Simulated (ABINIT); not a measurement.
# Bands of CaC₂ along high-symmetry lines

CaC₂, trigonal, space group R3̄m (No. 166); a = 3.889 Å and c = 11.862 Å. The plot shows bands taken from a PBEsol calculation by ABINIT (a plane-wave cutoff of 1007 eV). Dots are the computed points. Zero is the top of the valence band.

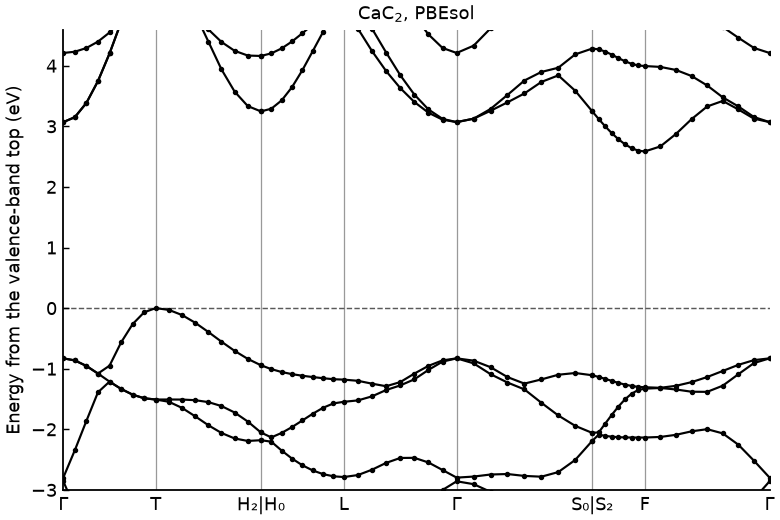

On the lines shown, the highest filled state is at T, the lowest empty one at F. That makes an indirect gap of 2.59 eV. Vertical transitions start at 3.89 eV, at F. Gaps from PBEsol tend to fall short of measured ones, often by a third or more. The run says nothing on whether this crystal structure is the stable one.

| point | highest filled (eV) | lowest empty (eV) | difference (eV) |
| --- | --- | --- | --- |
| Γ | −0.83 | 3.07 | 3.90 |
| T | 0.00 | 5.54 | 5.54 |
| H₂ | −0.94 | 3.25 | 4.19 |
| H₀ | −0.94 | 3.25 | 4.19 |
| L | −1.18 | 4.93 | 6.11 |
| S₀ | −1.11 | 3.25 | 4.36 |
| S₂ | −1.11 | 3.25 | 4.36 |
| F | −1.31 | 2.59 | 3.89 |

Some of these levels lie outside the frame of the plot.

Measured cost of this study's runs, whether or not they are used above (ABINIT, PBEsol, CaC2, 3 atoms, cutoff 37 Ha), all on 4 MPI ranks of Arm Neoverse N1, shared host:

| run | k-mesh | wall time |
| --- | --- | --- |
| SCF | 6×6×6 | 28 s |
| bands | – | 34 s |

Each time is that of one step. Some steps read the files of earlier runs, which need not all be listed here.
